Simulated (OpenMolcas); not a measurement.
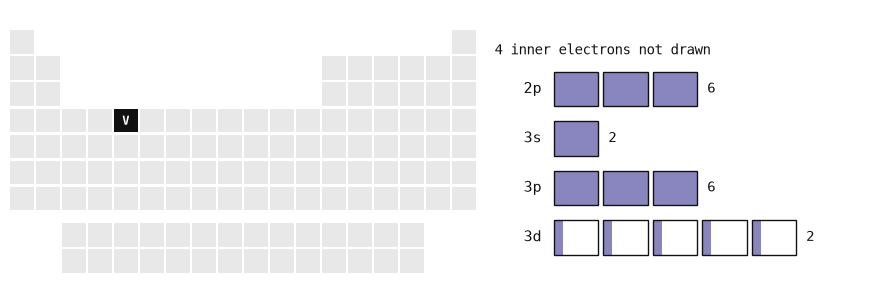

Fig. 1: Left, the place of vanadium in the periodic table; right, the outer shells of the leading configuration of the lowest level: a box for each of the 2l + 1 orbitals, shaded by the share of the shell that is filled, with the electron count at the right.

Run report: V³⁺, multiconfigurational calculation

System: V³⁺, among 4 point charges of −2 e at 1.87 Å, square (D4h), whose field is part of the energies.
Method: state-averaged CASSCF, active space 2 electrons in the shell 3d, basis ANO-RCC-VDZP, DKH2 scalar Hamiltonian, spin-orbit coupling by RASSI with atomic mean-field integrals (OpenMolcas).

## Input
```
&GATEWAY
Coord
1

V 0.0 0.0 0.0
Basis=ANO-RCC-VDZP
Group=XYZ
NoMove
AngMom=0.0 0.0 0.0
AMFI
XField
2 Angstrom 0
1.870000 0.000000 0.000000 -2.000000
0.000000 1.870000 0.000000 -2.000000
&SEWARD
&RASSCF
FileOrb=start.orb
Symmetry=1
Spin=3
nActEl=2 0 0
Inactive=3 6
Ras2=5 0
CIRoot=10 10 1
SDav=10
CIMx=300
Iter=120 100
PrWF=0.3
OrbListing=Nothing
MaxOrb=0
>>> COPY $Project.JobIph JOB001
&RASSCF
FileOrb=start.orb
Symmetry=1
Spin=1
nActEl=2 0 0
Inactive=3 6
Ras2=5 0
CIRoot=15 15 1
SDav=15
CIMx=300
Iter=120 100
PrWF=0.3
OrbListing=Nothing
MaxOrb=0
>>> COPY $Project.JobIph JOB002
&RASSI
NrOfJobIphs=2 10 15
1 2 3 4 5 6 7 8 9 10
1 2 3 4 5 6 7 8 9 10 11 12 13 14 15
IphNames
JOB001
JOB002
EJob
SpinOrbit
DIPRint=1.0
SOCoupling=1000.0
Subsets=2
Property=9
'ANGMOM' 1 'ANGMOM' 2 'ANGMOM' 3 'MLTPL  1' 1 'MLTPL  1' 2 'MLTPL  1' 3
'AMFI' 1 'AMFI' 2 'AMFI' 3
SOProperty=3
'ANGMOM' 1 'ANGMOM' 2 'ANGMOM' 3
```

The file start.orb holds starting orbitals from an earlier step. A driver script formed the levels outside the program, from RASSI's spin-orbit matrix and the active-space energies, averaged over the components of each term or state.

Hardware: 1 CPU thread, shared host.

Launched with:
```bash
OMP_NUM_THREADS=1 MOLCAS_MEM=1689 MOLCAS_PROJECT=a pymolcas a.inp > a.log  # once for each step of the input, in one work folder
```

## The program's output (extracts)
```
--- SEWARD ---
Basis set label: V.ANO-RCC...5S4P2D1F.

      Electronic valence basis set:
      ------------------
      Associated Effective Charge  23.000000 au
      Associated Actual Charge     23.000000 au
      Nuclear Model: Point charge

      Shell  nPrim  nBasis  Cartesian Spherical Contaminant
         s      21       5        X
         p      15       4        X
         d      10       2                 X
         f       6       1                 X
                  Relativistic Douglas-Kroll-Hess integrals:
                    - DKH order of Hamiltonian: 2
                    - DKH order of Properties : 0
                  Atomic mean-field integrals
--- RASSCF ---
Wave function specifications:
      -----------------------------

      Number of closed shell electrons          18
      Number of electrons in active shells       2
      Max number of holes in RAS1 space          0
      Max nr of electrons in RAS3 space          0
      Number of inactive orbitals                9
      Number of active orbitals                  5
      Number of secondary orbitals              20
      Spin quantum number                      1.0
      State symmetry                             1
Orbital specifications:
      -----------------------

      Symmetry species                           1   2
                                                ag  au
      Frozen orbitals                            0   0
      Inactive orbitals                          3   6
      Active orbitals                            5   0
      RAS1 orbitals                              0   0
      RAS2 orbitals                              5   0
      RAS3 orbitals                              0   0
      Secondary orbitals                         7  13
      Deleted orbitals                           0   0
      Number of basis functions                 15  19
      Number of CSFs                            10
      Number of root(s) required                10
      Iter CI   SX   CI       RASSCF       Energy    max ROT     max BLB   max BLB  Level Ln srch  Step   QN
          iter iter root      energy       change     param      element    value   shift minimum  type update
 Nr of preliminary CI iterations:   1
        1   1    7    0  -952.99349808    0.00E+00   2.16E-01*   5  11 2 -3.55E-01*  0.60   0.00    SX    NO
        2   1    7    0  -953.15705284   -1.64E-01*  5.15E-02    6  12 2  7.71E-02*  0.72   0.00    SX    NO
        3   1    7    0  -953.16521382   -8.16E-03* -2.49E-02    6  12 2  2.45E-02*  0.72   0.00    SX    NO
        4   1    6    0  -953.16657786   -1.36E-03* -1.28E-02    6  12 2  8.21E-03*  0.72   0.00    SX    NO
        5   1    6    0  -953.16686632   -2.88E-04* -1.20E-02    6   9 1 -2.63E-03*  0.72   1.98    LS   YES
        6   1    6    0  -953.16695994   -9.36E-05*  3.64E-03    6  12 2 -2.82E-03*  0.72   1.04    QN   YES
        7   1    6    0  -953.16697573   -1.58E-05*  3.41E-03    6  12 2 -1.44E-03*  0.72   1.95    LS   YES
        8   1    6    0  -953.16698062   -4.89E-06* -4.64E-04    6   9 2  3.81E-04*  0.72   1.01    QN   YES
        9   1    5    0  -953.16698093   -3.07E-07*  1.26E-04    6   9 2  1.31E-04*  0.72   1.26    QN   YES
       10   1    5    0  -953.16698096   -3.01E-08*  3.69E-05    6   9 2  1.38E-05   0.72   1.13    QN   YES
       11   1    4    0  -953.16698096   -9.67E-10  -8.38E-06    3   9 1 -2.32E-06   0.72   1.11    QN   YES
      Convergence after 11 iterations
       12   1    4    0  -953.16698096   -2.90E-11  -8.38E-06    3   9 1 -6.47E-07   0.72   1.11    QN   YES
      Natural orbitals and occupation numbers for root  1
      sym 1:   0.078902  -0.000000   0.921098   0.078902   0.921098
      Natural orbitals and occupation numbers for root  2
      sym 1:   0.078902   0.078902   0.921098   0.921098  -0.000000
      Natural orbitals and occupation numbers for root  3
      sym 1:   0.025252   0.974748   0.000000   0.974748   0.025252
::    RASSCF root number  1 Total energy:   -953.22721533
::    RASSCF root number  2 Total energy:   -953.22721533
::    RASSCF root number  3 Total energy:   -953.22268398
::    RASSCF root number  4 Total energy:   -953.20424345
::    RASSCF root number  5 Total energy:   -953.17498864
::    RASSCF root number  6 Total energy:   -953.17060571
::    RASSCF root number  7 Total energy:   -953.17060571
::    RASSCF root number  8 Total energy:   -953.11932132
::    RASSCF root number  9 Total energy:   -953.11932132
::    RASSCF root number 10 Total energy:   -953.03360876
--- RASSCF ---
Wave function specifications:
      -----------------------------

      Number of closed shell electrons          18
      Number of electrons in active shells       2
      Max number of holes in RAS1 space          0
      Max nr of electrons in RAS3 space          0
      Number of inactive orbitals                9
      Number of active orbitals                  5
      Number of secondary orbitals              20
      Spin quantum number                      0.0
      State symmetry                             1
Orbital specifications:
      -----------------------

      Symmetry species                           1   2
                                                ag  au
      Frozen orbitals                            0   0
      Inactive orbitals                          3   6
      Active orbitals                            5   0
      RAS1 orbitals                              0   0
      RAS2 orbitals                              5   0
      RAS3 orbitals                              0   0
      Secondary orbitals                         7  13
      Deleted orbitals                           0   0
      Number of basis functions                 15  19
      Number of CSFs                            15
      Number of root(s) required                15
      Iter CI   SX   CI       RASSCF       Energy    max ROT     max BLB   max BLB  Level Ln srch  Step   QN
          iter iter root      energy       change     param      element    value   shift minimum  type update
 Nr of preliminary CI iterations:   1
        1   1    8    0  -953.09644246    0.00E+00  -1.30E-02    4  11 1 -7.05E-03*  0.70   0.00    SX    NO
        2   1    8    0  -953.09707749   -6.35E-04*  4.02E-03    4  12 2 -6.19E-03*  0.69   0.00    SX    NO
        3   1    8    0  -953.09717156   -9.41E-05* -2.40E-03    4  12 2 -2.52E-03*  0.69   0.00    SX    NO
        4   1    7    0  -953.09719069   -1.91E-05* -1.46E-03    4  12 2 -1.10E-03*  0.69   0.00    SX    NO
        5   1    7    0  -953.09719517   -4.47E-06* -1.46E-03    4  12 2 -4.89E-04*  0.69   2.01    LS   YES
        6   1    6    0  -953.09719668   -1.51E-06* -3.39E-04    6  11 2  1.21E-04*  0.69   1.01    QN   YES
        7   1    5    0  -953.09719682   -1.41E-07* -3.38E-04    4  12 2  5.90E-05   0.69   2.00    LS   YES
        8   1    5    0  -953.09719687   -4.70E-08* -6.47E-05    4   9 2 -2.05E-05   0.69   1.00    QN   YES
        9   1    5    0  -953.09719687   -2.74E-09   1.07E-04    6  10 1 -7.18E-06   0.69   2.39    QN   YES
      Convergence after  9 iterations
       10   1    5    0  -953.09719687   -1.69E-09   1.07E-04    4   9 2  5.68E-06   0.69   2.39    QN   YES
      Natural orbitals and occupation numbers for root  1
      sym 1:   0.020176   0.038284   1.880014   0.030763   0.030763
      Natural orbitals and occupation numbers for root  2
      sym 1:  -0.000000   0.014214   0.985786   0.014214   0.985786
      Natural orbitals and occupation numbers for root  3
      sym 1:  -0.000000   0.014214   0.985786   0.985786   0.014214
::    RASSCF root number  1 Total energy:   -953.18885627
::    RASSCF root number  2 Total energy:   -953.17396037
::    RASSCF root number  3 Total energy:   -953.17396037
::    RASSCF root number  4 Total energy:   -953.16191328
::    RASSCF root number  5 Total energy:   -953.15813803
::    RASSCF root number  6 Total energy:   -953.12492354
::    RASSCF root number  7 Total energy:   -953.11945404
::    RASSCF root number  8 Total energy:   -953.10565804
::    RASSCF root number  9 Total energy:   -953.10565804
::    RASSCF root number 10 Total energy:   -953.09738322
::    RASSCF root number 11 Total energy:   -953.06374682
::    RASSCF root number 12 Total energy:   -953.06374682
::    RASSCF root number 13 Total energy:   -953.00966132
::    RASSCF root number 14 Total energy:   -953.00058392
::    RASSCF root number 15 Total energy:   -952.91030904
--- RASSI ---
SPIN-FREE ENERGIES:
  (Shifted by EMIN (a.u.) =       -953.2272153335)

 SF State       Relative EMIN(au)   Rel lowest level(eV)    D:o, cm**(-1)      L_eff

     1             0.0000000000        0.0000000000              0.0000         2.6
     2             0.0000000000        0.0000000000              0.0000         2.6
     3             0.0045313506        0.1233043307            994.5165         2.8
     4             0.0229718789        0.6250966702           5041.7447         2.9
    11             0.0383590609        1.0438032212           8418.8407         3.2
     5             0.0522266941        1.4211607465          11462.4344         2.9
    12             0.0532549677        1.4491414968          11688.1144         3.4
    13             0.0532549677        1.4491414968          11688.1144         3.4
     6             0.0566096282        1.5404264572          12424.3773         2.8
     7             0.0566096282        1.5404264572          12424.3773         2.8
    14             0.0653020510        1.7769593332          14332.1436         2.3
    15             0.0690773029        1.8796891694          15160.7156         2.7
    16             0.1022917912        2.7835014402          22450.4532         3.7
    17             0.1077612959        2.9323342445          23650.8707         2.8
     8             0.1078940101        2.9359455816          23679.9981         1.8
     9             0.1078940101        2.9359455816          23679.9981         1.8
    18             0.1215572966        3.3077425500          26678.7429         2.9
    19             0.1215572975        3.3077425736          26678.7431         2.9
    20             0.1298321172        3.5329118876          28494.8561         3.4
    21             0.1634685115        4.4482048044          35877.1913         3.7
    22             0.1634685120        4.4482048179          35877.1914         3.7
    10             0.1936065697        5.2683031475          42491.7305         1.3
    23             0.2175540183        5.9199464215          47747.5880         3.7
    24             0.2266314095        6.1669548199          49739.8451         4.0
    25             0.3169062904        8.6234594718          69552.8913         1.4
     Dipole printing threshold changed to   1.00000000E+00
Eigenvalues of complex Hamiltonian:
   -----------------------------------
  (Shifted by EMIN (a.u.) =       -953.2272153335)

 SO State       Relative EMIN(au)   Rel lowest level(eV)    D:o, cm**(-1)     J-value

     1            -0.0008779193        0.0000000000              0.0000         2.1
     2            -0.0004653703        0.0112260299             90.5440         2.6
     3            -0.0002375092        0.0174264470            140.5538         2.4
     4            -0.0002375092        0.0174264470            140.5538         2.4
     5             0.0004017214        0.0348207973            280.8487         2.5
     6             0.0004362861        0.0357613515            288.4348         2.6
     7             0.0047173611        0.1522553372           1228.0221         3.2
     8             0.0047173611        0.1522553372           1228.0221         3.2
     9             0.0048807386        0.1567010647           1263.8793         3.5
    10             0.0229327794        0.6479221191           5225.8443         2.5
    11             0.0229327794        0.6479221191           5225.8443         2.5
    12             0.0229853557        0.6493527936           5237.3835         2.7
    13             0.0384005166        1.0688206902           8620.6202         3.2
    14             0.0519871156        1.4385308825          11602.5340         2.5
    15             0.0519871156        1.4385308825          11602.5340         2.5
    16             0.0520266841        1.4396075986          11611.2183         2.4
    17             0.0534889951        1.4793991074          11932.1585         3.2
    18             0.0534889951        1.4793991074          11932.1585         3.2
    19             0.0552683076        1.5278166678          12322.6725         1.9
    20             0.0552703713        1.5278728229          12323.1254         1.5
    21             0.0566787267        1.5661961253          12632.2237         1.9
    22             0.0566787267        1.5661961253          12632.2237         1.9
    23             0.0579022883        1.5994909321          12900.7644         1.5
    24             0.0579044125        1.5995487360          12901.2306         1.5
    25             0.0655291860        1.8070293928          14574.6750         1.5
    26             0.0691226272        1.9048119098          15363.3442         2.0
    27             0.1022536683        2.8063534634          22634.7672         3.2
    28             0.1068389026        2.9311240449          23641.1098         2.2
    29             0.1075269968        2.9498480445          23792.1290         1.7
    30             0.1077884871        2.9569635565          23849.5195         1.9
    31             0.1077884871        2.9569635567          23849.5195         1.9
    32             0.1082560149        2.9696856361          23952.1300         1.7
    33             0.1083418584        2.9720215567          23970.9704         1.7
    34             0.1084473658        2.9748925598          23994.1266         2.3
    35             0.1216668093        3.3346119437          26895.4591         2.6
    36             0.1216668102        3.3346119670          26895.4593         2.6
    37             0.1298806627        3.5581222787          28698.1916         2.9
    38             0.1634772667        4.4723324474          36071.7939         2.7
    39             0.1634772672        4.4723324609          36071.7940         2.7
    40             0.1935845732        5.2915939950          42679.5839         1.8
    41             0.1936208756        5.2925818332          42687.5513         1.5
Weights of the five most important spin-orbit-free states for each spin-orbit state.

 SO State  Total energy (au)           Spin-free states, spin, and weights
 -------------------------------------------------------------------------------------------------------
    1        -0.000878       2 1.0  0.4679    1 1.0  0.4679    3 1.0  0.0630   11 0.0  0.0010   17 0.0  0.0001
    2        -0.000465       1 1.0  0.5000    2 1.0  0.5000    6 1.0  0.0000    7 1.0  0.0000    9 1.0  0.0000
    3        -0.000238       2 1.0  0.9026    1 1.0  0.0552    3 1.0  0.0411    4 1.0  0.0009    5 1.0  0.0001
    4        -0.000238       1 1.0  0.9026    2 1.0  0.0552    3 1.0  0.0411    4 1.0  0.0009    5 1.0  0.0001
    5         0.000402       1 1.0  0.4989    2 1.0  0.4989    4 1.0  0.0019   15 0.0  0.0003    7 1.0  0.0000
    6         0.000436       2 1.0  0.4998    1 1.0  0.4998    5 1.0  0.0003   14 0.0  0.0002    7 1.0  0.0000
    7         0.004717       3 1.0  0.9586    2 1.0  0.0205    1 1.0  0.0205   13 0.0  0.0002   12 0.0  0.0002
    8         0.004717       3 1.0  0.9586    1 1.0  0.0205    2 1.0  0.0205   12 0.0  0.0002   13 0.0  0.0002
    9         0.004881       3 1.0  0.9368    1 1.0  0.0315    2 1.0  0.0315   11 0.0  0.0002   17 0.0  0.0000
   10         0.022933       4 1.0  0.9971    5 1.0  0.0012    1 1.0  0.0005    2 1.0  0.0005   13 0.0  0.0002
   11         0.022933       4 1.0  0.9971    5 1.0  0.0012    2 1.0  0.0005    1 1.0  0.0005   12 0.0  0.0002
   12         0.022985       4 1.0  0.9974    2 1.0  0.0010    1 1.0  0.0010    7 1.0  0.0003    6 1.0  0.0003
```

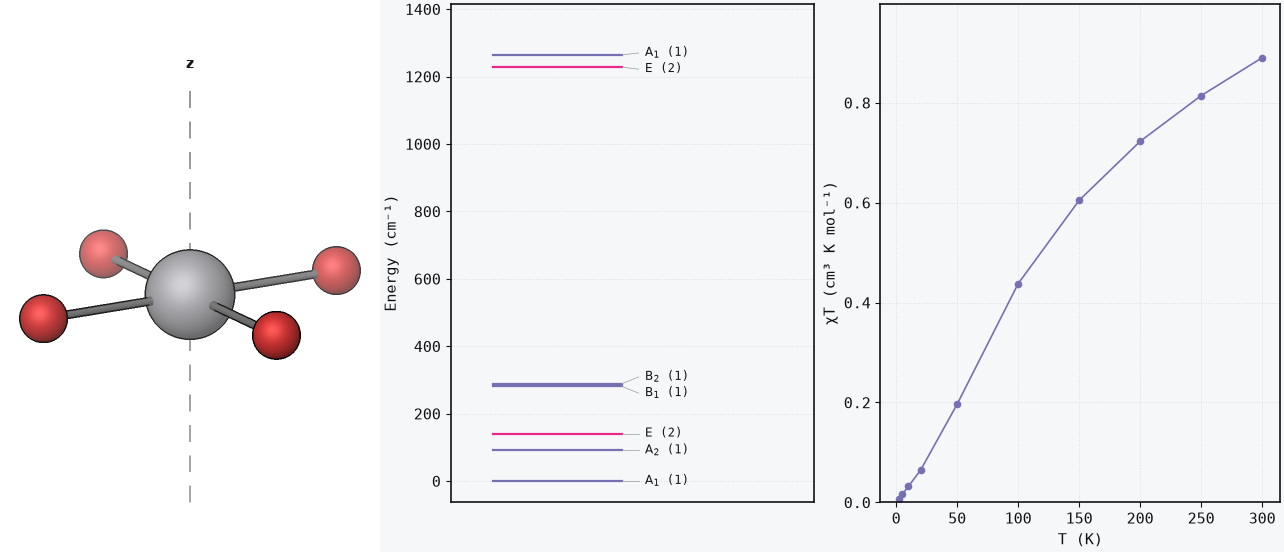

Fig. 2: V³⁺ (3d²) among 4 point charges of −2 e at 1.87 Å, arranged as: square (D4h), with its levels and susceptibility. Labels give the representation in O, Td, D4 or D3 as the site allows (double group for half-integer spin) where it could be assigned and, in brackets, the degeneracy; spin-free states, where drawn, share the zero of the spin-orbit levels. Powder susceptibility by Van Vleck's formula. The ground level is A₁, non-degenerate, 100 % from states of spin multiplicity 3. The next level lies at 91 cm⁻¹ (A₂). χT is 0.00639 cm³ K mol⁻¹ at 2 K and 0.890 at 300 K, an effective moment of 2.67 μB.

## Key numbers

- outcome: converged
- energy of the lowest spin-free term: −953.22722 hartree
- energy of the lowest spin-orbit level: −953.22809 hartree
- largest spread among components of a term: 0.0 cm⁻¹
- wall time: 5.6 s

## Notes

Without dynamic correlation the splittings between terms come out too large, often by 20 to 50 %. Caveats: point charges lack covalency, field too small at true ligand charges.
